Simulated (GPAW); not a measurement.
# Near-edge structure at the P K edge of CaNi2P2 (I4/mmm), part 3 of 3

What does one-electron theory with a core hole give for the P K edge of CaNi2P2 (I4/mmm)?

GPAW 26.7.0; X-ray absorption from dipole matrix elements to empty bands, plane-wave PAW LDA.

So far. Step 4 (Spectrum with XCH, P atom 4): Main maxima below 24 eV (height): 1.0 eV (1.40), 4.5 eV (1.81), 7.8 eV (1.35), 13.7 eV (0.84) and 18.4 eV (0.88). A K edge sees empty p states on the absorber. Step 4 (Spectrum with XCH, P atom 4): The total-energy difference is 2131.46 eV. The functional leaves an error in such absolute values: in the free atom LDA prices this hole 8.5 eV below PBE (computed apart), and PBE is itself good to a few eV.

### 6. Spectrum with XCH, P atom 4

A smaller cell brings the holes closer; here they are 3.9 Å apart.

Changed against the first core-hole run: supercell atoms from 25 to 5; the field's mesh follows (3×3×3 to 5×5×5).

xas.py reads:

```python
import numpy as np
from ase import Atoms
from ase.parallel import parprint, paropen
from gpaw import GPAW, PW, FermiDirac, Mixer, MixerDif, setup_paths
from gpaw.test import gen
setup_paths.insert(0, '.')
gen('P', name='fch1s', xcname='LDA', corehole=(1, 0, 1), write_xml=True)
from gpaw.mpi import world
world.barrier()

atoms = Atoms('Ni2CaP2',
    cell=[[0, -3.88931967, 0],
     [-3.88931967, 0, 0],
     [1.94465983, -1.94465983, -4.65563127]],
    scaled_positions=[[0.25, 0.25, 0.5],
     [0.75, 0.75, 0.5],
     [0, 0, 0],
     [0.37561147, 0.62438853, 0.24877706],
     [0.62438853, 0.37561147, 0.75122294]],
    magmoms=[2.0, 2.0, 0.0, 0.0, 0.0],
    pbc=True)
atoms.calc = calc = GPAW(legacy_gpaw=True, mode=PW(430), xc='LDA', setups={3: 'fch1s'},
    kpts={'size': (5, 5, 5), 'gamma': True}, occupations=FermiDirac(0.1),
    charge=-1, mixer=MixerDif(0.05, 8, 50), maxiter=150,
    convergence={'density': 0.0001}, txt='scf.txt')
energy = atoms.get_potential_energy() + calc.get_reference_energy()
ef = calc.get_fermi_level()
out = dict(energy=energy, fermi=ef, forces=atoms.get_forces().tolist(), magmoms=atoms.get_magnetic_moments().tolist())
parprint(f'all-electron energy {energy:.4f} eV, Fermi level {ef:.4f} eV')
ev = np.array([[calc.get_eigenvalues(k, s) for k in range(len(calc.get_ibz_k_points()))] for s in range(calc.get_number_of_spins())])
out['homo'], out['lumo'], out['counts'] = ev[ev < ef].max(), ev[ev > ef].min(), sorted(set((ev < ef).sum((0, 2)).tolist()))
out['filled'] = (ev[:, 0] < ef).sum(1).tolist()

from ase.units import Ha
from gpaw.xas import dipole_matrix_elements
nb = int(calc.get_number_of_electrons() / 2) + 55
top, nb = nb, nb + 8 + nb // 12
nscf = calc.fixed_density(kpts={'size': (6, 6, 6), 'gamma': True}, nbands=nb,
    convergence={'bands': top, 'eigenstates': 1e-5}, maxiter=60, txt='nscf.txt')
cell = atoms.cell.array
ops = [cell.T @ U.T @ np.linalg.inv(cell.T) for U in nscf.wfs.kd.symmetry.op_scc]
E = np.arange(-6, 34, 0.1)
fwhm = np.interp(E, [4, 25], [0.9, 3.5])
Y, X, zero, highest = 0, 0, 1e9, 1e9
for spin in range(nscf.get_number_of_spins()):
    wfs = nscf.wfs
    A = dipole_matrix_elements(wfs.setups[3])
    eps = np.zeros((wfs.kd.nibzkpts, nb))
    d = np.zeros((3, A.shape[1], wfs.kd.nibzkpts, nb), complex)
    for kpt in wfs.kpt_u:
        if kpt.s == spin and 3 in kpt.P_ani:
            eps[kpt.k] = kpt.eps_n * Ha
            d[:, :, kpt.k] = (kpt.weight * wfs.nspins / 2) ** 0.5 * np.inner(A, kpt.P_ani[3])
    world.sum(eps)
    world.sum(d)
    T = np.einsum('amkn,bmkn->abkn', d, d.conj()).real
    T = sum(np.einsum('ai,ijkn,bj->abkn', R, T, R) for R in ops) / len(ops)
    empty = eps > ef
    zero, highest = min(zero, eps[empty].min()), min(highest, eps[:, top - 1].min())
    lines = [(eps, T, empty)] if spin == 0 else lines + [(eps, T, empty)]
for eps, T, empty in lines:
    f = np.einsum('aakn->akn', T).reshape(3, -1)
    x = eps.ravel() - zero
    w = np.interp(x, E, fwhm) / 2.35482
    g = np.exp(-0.5 * ((E[:, None] - x) / w) ** 2) / (w * (2 * np.pi) ** 0.5)
    Y = Y + (f * empty.ravel()) @ g.T
    X = X + (f * ~empty.ravel()) @ g.T
out.update(E=E.round(2).tolist(), xas=Y.tolist(), xes=X.tolist(), zero=zero, valid=highest - zero, nk=len(eps), nb=nb)
for i in range(0, len(E), 10):
    parprint(f'{E[i]:7.2f}', *(f'{v:10.3e}' for v in Y[:, i]))
import json
with paropen('out.json', 'w') as f:
    json.dump(out, f)
```

On the command line:

```
> OMP_NUM_THREADS=1 mpirun -n 4 gpaw python xas.py
```

Numbers of over 12 decimals in the logs are rounded to 6 here.

Output:

```text
Input parameters:
  charge: -1
  convergence: {density: 0.0001}
  kpts: {gamma: True,
         size: (5, 5, 5)}
  maxiter: 150
  mixer: {backend: pulay,
          beta: 0.05,
          method: difference,
          nmaxold: 8,
          weight: 50}
  mode: {ecut: 430.0,
         name: pw}
  occupations: {fixmagmom: False,
                name: fermi-dirac,
                width: 0.1}
  setups: {3: fch1s}

[...]
3s:      -0.984498    -0.984928
3p:      -0.625684    -0.626173
*d:                   -0.152187
*f:                   -0.017358
-------------------------------
all-electron energy -117517.2698 eV, Fermi level 9.1704 eV
  -6.00  1.985e-61  1.985e-61  6.772e-61
  -5.00  5.861e-45  5.861e-45  1.760e-44
  -4.00  2.036e-31  2.036e-31  5.005e-31
  -3.00  8.429e-21  8.429e-21  1.598e-20
[...]
32.00  4.962e-06  4.962e-06  5.449e-06
  33.00  5.747e-06  5.747e-06  6.603e-06
[key lines of the parts left out:]
Converged after 17 iterations.
Dipole moment: (0.058084, -0.058084, -0.062628) |e|*Ang
Free energy:    -62.052917
Fermi level: 9.17040
```

Wall time 91 s (4 MPI ranks of Arm Neoverse V1, shared host); peak memory 0.43 GiB; 6 min of CPU time.

These settings depart from the first run's and aren't meant as converged.

The scaled spectrum changes by 12 % r.m.s. The highest intensity below 16 eV goes from 4.5 eV (1.81) to 4.1 eV (1.84).

```csv
E (eV),first run,this run
-2.0,0.00,0.00
-0.5,0.09,0.09
1.0,1.40,1.25
2.5,0.96,0.87
4.0,1.64,1.83
5.5,1.19,1.12
7.0,1.19,1.48
8.5,1.28,1.07
10.0,0.86,0.69
11.5,0.64,0.69
13.0,0.80,0.81
14.5,0.81,0.74
16.0,0.80,0.84
17.5,0.87,0.91
19.0,0.87,0.86
20.5,0.78,0.77
22.0,0.73,0.74
23.5,0.72,0.73
25.0,0.72,0.74
26.5,0.73,0.72
28.0,0.69,0.63
29.5,0.60,0.54
31.0,0.55,0.54
```

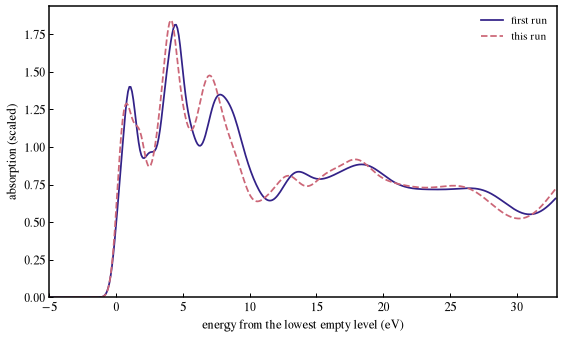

This run beside the first core-hole run.

### 7. Spectrum with XCH, P atom 4

A test of how far the result depends on this setting.

Changed against the first core-hole run: k-point spacing of the spectrum to 0.51.

xas.py: that of step 6 with these lines changed.

```diff
@@ -10,15 +10,35 @@
 
-atoms = Atoms('Ni2CaP2',
-    cell=[[0, -3.88931967, 0],
-     [-3.88931967, 0, 0],
-     [1.94465983, -1.94465983, -4.65563127]],
-    scaled_positions=[[0.25, 0.25, 0.5],
-     [0.75, 0.75, 0.5],
+atoms = Atoms('Ni10Ca5P10',
+    cell=[[-1.94465983, -5.8339795, -4.65563127],
+     [1.94465983, 5.8339795, -4.65563127],
+     [5.8339795, -1.94465983, 4.65563127]],
+    scaled_positions=[[0.85, 0.95, 0.3],
+     [0.65, 0.55, 0.7],
+     [0.25, 0.75, 0.5],
+     [0.45, 0.15, 0.1],
+     [0.05, 0.35, 0.9],
+     [0.55, 0.85, 0.9],
+     [0.35, 0.45, 0.3],
+     [0.95, 0.65, 0.1],
+     [0.15, 0.05, 0.7],
+     [0.75, 0.25, 0.5],
      [0, 0, 0],
-     [0.37561147, 0.62438853, 0.24877706],
-     [0.62438853, 0.37561147, 0.75122294]],
-    magmoms=[2.0, 2.0, 0.0, 0.0, 0.0],
+     [0.8, 0.6, 0.4],
+     [0.4, 0.8, 0.2],
+     [0.6, 0.2, 0.8],
+     [0.2, 0.4, 0.6],
+     [0.62438853, 0.62438853, 0],
+     [0.42438853, 0.22438853, 0.4],
+     [0.02438853, 0.42438853, 0.2],
+     [0.22438853, 0.82438853, 0.8],
+     [0.82438853, 0.02438853, 0.6],
+     [0.37561147, 0.37561147, 0],
+     [0.17561147, 0.97561147, 0.4],
+     [0.77561147, 0.17561147, 0.2],
+     [0.97561147, 0.57561147, 0.8],
+     [0.57561147, 0.77561147, 0.6]],
+    magmoms=[2.0, 2.0, 2.0, 2.0, 2.0, 2.0, 2.0, 2.0, 2.0, 2.0, 0.0, 0.0, 0.0, 0.0, 0.0, 0.0, 0.0, 0.0, 0.0, 0.0, 0.0, 0.0, 0.0, 0.0, 0.0],
     pbc=True)
-atoms.calc = calc = GPAW(legacy_gpaw=True, mode=PW(430), xc='LDA', setups={3: 'fch1s'},
-    kpts={'size': (5, 5, 5), 'gamma': True}, occupations=FermiDirac(0.1),
+atoms.calc = calc = GPAW(legacy_gpaw=True, mode=PW(430), xc='LDA', setups={15: 'fch1s'},
+    kpts={'size': (3, 3, 3), 'gamma': True}, occupations=FermiDirac(0.1),
     charge=-1, mixer=MixerDif(0.05, 8, 50), maxiter=150,
@@ -35,5 +55,5 @@
 from gpaw.xas import dipole_matrix_elements
-nb = int(calc.get_number_of_electrons() / 2) + 55
+nb = int(calc.get_number_of_electrons() / 2) + 262
 top, nb = nb, nb + 8 + nb // 12
-nscf = calc.fixed_density(kpts={'size': (6, 6, 6), 'gamma': True}, nbands=nb,
+nscf = calc.fixed_density(kpts={'size': (3, 3, 3), 'gamma': True}, nbands=nb,
     convergence={'bands': top, 'eigenstates': 1e-5}, maxiter=60, txt='nscf.txt')
@@ -46,3 +66,3 @@
     wfs = nscf.wfs
-    A = dipole_matrix_elements(wfs.setups[3])
+    A = dipole_matrix_elements(wfs.setups[15])
     eps = np.zeros((wfs.kd.nibzkpts, nb))
@@ -50,5 +70,5 @@
     for kpt in wfs.kpt_u:
-        if kpt.s == spin and 3 in kpt.P_ani:
+        if kpt.s == spin and 15 in kpt.P_ani:
             eps[kpt.k] = kpt.eps_n * Ha
-            d[:, :, kpt.k] = (kpt.weight * wfs.nspins / 2) ** 0.5 * np.inner(A, kpt.P_ani[3])
+            d[:, :, kpt.k] = (kpt.weight * wfs.nspins / 2) ** 0.5 * np.inner(A, kpt.P_ani[15])
     world.sum(eps)
```

Output:

```text
Input parameters:
  charge: -1
  convergence: {density: 0.0001}
  kpts: {gamma: True,
         size: (3, 3, 3)}
  maxiter: 150
  mixer: {backend: pulay,
          beta: 0.05,
          method: difference,
          nmaxold: 8,
          weight: 50}
  mode: {ecut: 430.0,
         name: pw}
  occupations: {fixmagmom: False,
                name: fermi-dirac,
                width: 0.1}
  setups: {15: fch1s}

[...]
3s:      -0.984498    -0.984928
3p:      -0.625684    -0.626173
*d:                   -0.152187
*f:                   -0.017358
-------------------------------
all-electron energy -596112.6157 eV, Fermi level 8.8504 eV
  -6.00  1.002e-60  1.002e-60  2.728e-60
  -5.00  2.602e-44  2.602e-44  7.044e-44
  -4.00  7.352e-31  7.352e-31  1.959e-30
  -3.00  2.290e-20  2.290e-20  5.886e-20
[...]
32.00  4.769e-06  4.769e-06  4.918e-06
  33.00  5.190e-06  5.190e-06  6.135e-06
[key lines of the parts left out:]
Converged after 21 iterations.
Dipole moment: (0.000000, -0.000000, -0.039493) |e|*Ang
Free energy:   -206.280373
Fermi level: 8.85042
```

Run time: 13 min. Hardware: 4 MPI ranks; peak memory 0.84 GiB; 52 min of CPU time.

These settings depart from the first run's and aren't meant as converged.

The scaled spectrum changes by 3 % r.m.s. The highest intensity below 16 eV goes from 4.5 eV (1.81) to 4.4 eV (1.86).

```csv
E (eV),first run,this run
-2.0,0.00,0.00
-0.5,0.09,0.11
1.0,1.40,1.36
2.5,0.96,0.97
4.0,1.64,1.66
5.5,1.19,1.15
7.0,1.19,1.21
8.5,1.28,1.32
10.0,0.86,0.83
11.5,0.64,0.66
13.0,0.80,0.78
14.5,0.81,0.82
16.0,0.80,0.79
17.5,0.87,0.88
19.0,0.87,0.86
20.5,0.78,0.78
22.0,0.73,0.73
23.5,0.72,0.71
25.0,0.72,0.72
26.5,0.73,0.72
28.0,0.69,0.69
29.5,0.60,0.61
31.0,0.55,0.55
```

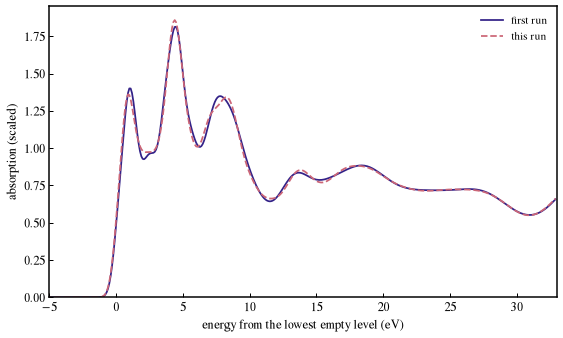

This run beside the first core-hole run.

### 8. Summary of results

```
absorber and edge                                    : P K, atom 4 of the ground-state input (counted from 1)
surroundings                                         : 4 Ni at 2.27 Å and 1 P at 2.32 Å (5-fold, site symmetry 4mm)
highest intensity below 16 eV                        : 4.5 eV above the zero, height 1.81
photon energy of the zero (spin-polarised hole, raw) : 2131.5 eV (LDA puts this hole about 8 eV below PBE, itself good to a few eV)
```

What this shows: The P K edge of atom 4, with 4 Ni at 2.27 Å and 1 P at 2.32 Å (5-fold, site symmetry 4mm), has its highest intensity of the first 16 eV at 4.5 eV above the zero, near 2136 eV in photon energy (LDA puts this hole about 8 eV below PBE, itself good to a few eV), 1.8 times the mean level of the first 20 eV (Gaussian full width 0.9 eV up to 4 eV, rising linearly to 3.5 eV at 25 eV). A cell with holes 3.9 Å apart changes the curve by 12 % r.m.s. (9 % after the best shift). At the P K edge of atom 4 polarisation matters most near 1.1 eV, where the curves differ by 1.7 on this scale. The hole lies in one spin channel, while the script sums the empty states of both and takes the lower zero; where the two channels are split, this blurs and shifts the curve. The starting moments shrank to 0.00 μB or less, so this is hardly a magnetic state. The mesh is coarse (0.26 Å⁻¹ between points), so small maxima may be mesh ripples. Lifetime broadening is put in by hand, and intensities beyond about 20 eV depend on it and on the partial waves; weight that the partial waves miss at high energy is lost. The structure is a computed Materials Project entry and may be a hypothetical form.

[Banner, clock and machine lines of the logs are left out without a mark of their own.]

[Logs are printed without paths, hosts, clocks, repeated set-up lines and the standing remarks that a program may print on its own settings, such as how far it seeks lower states.]

[Hosts, paths, dates, database ids (printed as entryN), source tags and the programs' standing remarks are cut or masked in the printed files.]

[Lists of maxima count a maximum above −3 eV only where it reaches 4 % of the highest in the window and stands out from its surroundings by 2 % of it (1.5 % where it reaches 55 %); shoulders and weaker maxima are passed over, and of the rest the first, up to two pre-edge ones and the few strongest are named.]
